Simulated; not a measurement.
## Y₃Mg: an electron-density study

Space group P6_3/mmc; the calculation finds a residual pressure of about −2 GPa at this fixed cell. The cell comes from a database of computed structures, not from a measurement.

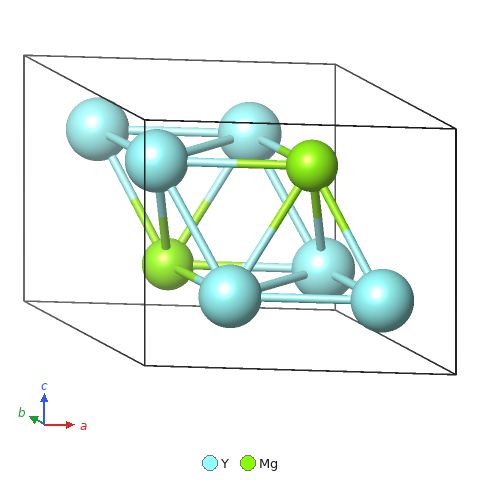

The conventional cell.

The calculation's input:

```
crystal:
  lattice:
    - [7.0528001403, 0.0, 0.0]
    - [-3.5264000702, 6.1079040893, 0.0]
    - [0.0, 0.0, 5.66411982]
  atoms:
    - { symbol: "Y", position: [0.82955984, 0.17044016, 0.25] }
    - { symbol: "Y", position: [0.34088032, 0.17044016, 0.25] }
    - { symbol: "Y", position: [0.82955984, 0.65911968, 0.25] }
    - { symbol: "Y", position: [0.65911968, 0.82955984, 0.75] }
    - { symbol: "Y", position: [0.17044016, 0.34088032, 0.75] }
    - { symbol: "Y", position: [0.17044016, 0.82955984, 0.75] }
    - { symbol: Mg, position: [0.33333333, 0.66666667, 0.25] }
    - { symbol: Mg, position: [0.66666667, 0.33333333, 0.75] }
basis:
  ecutwfc: 500
  fft_grid_basis: typed
kpoints:
  mp_grid: { grid: [6, 6, 6] }
hamiltonian:
  xc: pbesol
  pseudopotentials: { kind: paw }
scf:
  occupations: { method: gaussian, width: 0.05 }
output:
  forces: true
  stress: true
  eigenvalues: true
  bader: true
  write_density: true
  volumetric_format: npy
  elf: true
```

Command:

```sh
dft run input.yaml --threads 2 --pin off --max-ram 4096MiB --backend cpu --events-out ev --progress --plain --runs-dir out
```

The picture shows the conventional cell (a = 7.05 Å, b = 7.05 Å, c = 5.66 Å, α = 90.00°, β = 90.00°, γ = 120.00°).

These are results of DFT PBEsol, scalar-relativistic, plane waves, PAW, not measurements.

Core electrons are frozen (PAW), so the maps are meaningful between the atoms, not at the nuclei.

## 1. Bonding charge

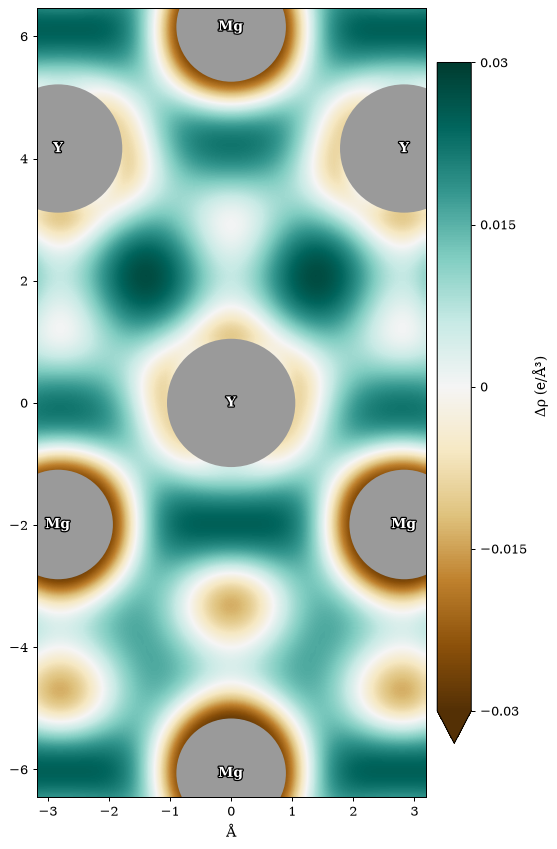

Bonding charge density, ρ(crystal) − Σ ρ(neutral atoms): a map on the (110) plane of the conventional cell, with grey discs over the atomic cores. Cores are masked to 1.0 Å (Y) and 0.9 Å (Mg).

Where does charge go when the atoms form this crystal?

Answer. Y–Y (3.45 Å): Δρ is −0.008 e/Å³ at the midpoint (this contact isn't in the plane drawn).
Mg–Y (3.46 Å): Δρ is +0.008 e/Å³ at the midpoint.
Over the whole cell, outside the masked cores, the largest gain, 0.03 e/Å³, lies 2.5 Å from an yttrium nucleus, and the largest loss lies at the edge of the masked core of Mg.
In all about 0.14 e an atom is rearranged against the free atoms.

## 2. One group of states

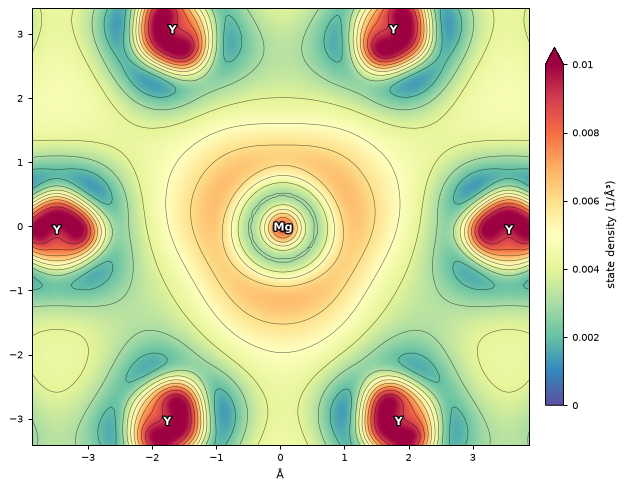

Density of the Kohn–Sham states from −3.4 to −1.7 eV about the Fermi level (the middle third of the occupied valence band), scaled to one electron a cell: a map on the (001) plane of the conventional cell.

Describe these states.

Answer. Projected on a minimal set of atomic orbitals (Löwdin), they are Y 5s (40 %), Y 4d (40 %) and Mg 3s (20 %).
In space (atomic cells sized by Bader volumes) the density divides as Y about 70 % and Mg about 30 %.

## 3. Change of volume

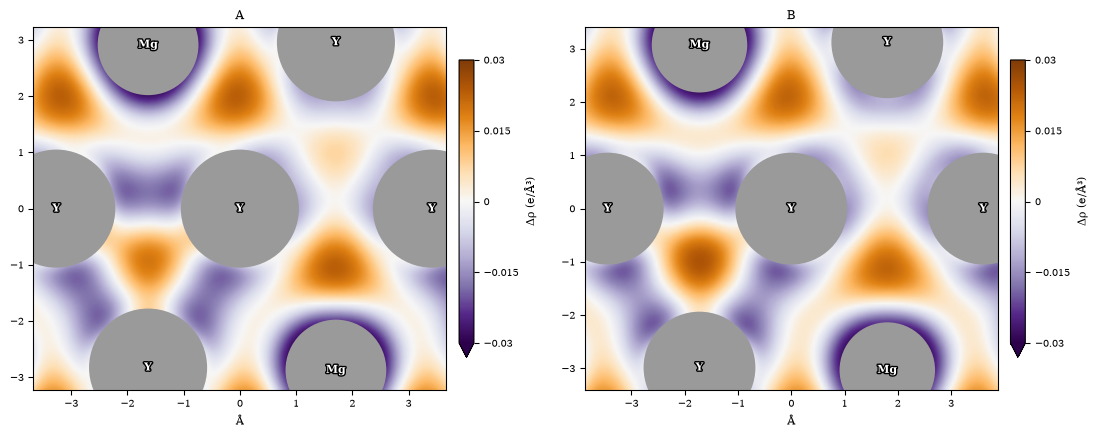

Y₃Mg: deformation density on the (001) plane of the conventional cell at two volumes, with the same fractional coordinates and one colour scale. Grey discs cover the cores.

Which panel is the larger cell, by how much, and what changes?

Answer. B is the larger cell: A has 85 % of the volume of B. From B to A, Y–Y goes from 3.45 to 3.26 Å, and Δρ at its midpoint from −0.008 to −0.012 e/Å³. From B to A, Mg–Y goes from 3.46 to 3.28 Å, and Δρ at its midpoint stays at +0.008 e/Å³. The pressure is −2.1 GPa in B and 5.3 GPa in A. The rearranged charge is 0.14 e an atom in B and 0.12 e in A.

## 4. Putting it together

The two pressures give a mean stiffness −ΔP/Δln V of about 46 GPa over this range, with the atoms held at their fractional positions.

Time and hardware: 3 timed runs behind this (inputs of 8 atoms) took 35 to 84 s of wall time each, on 2 threads of Arm Neoverse N1. The hosts were shared with other jobs. The program was a development build.
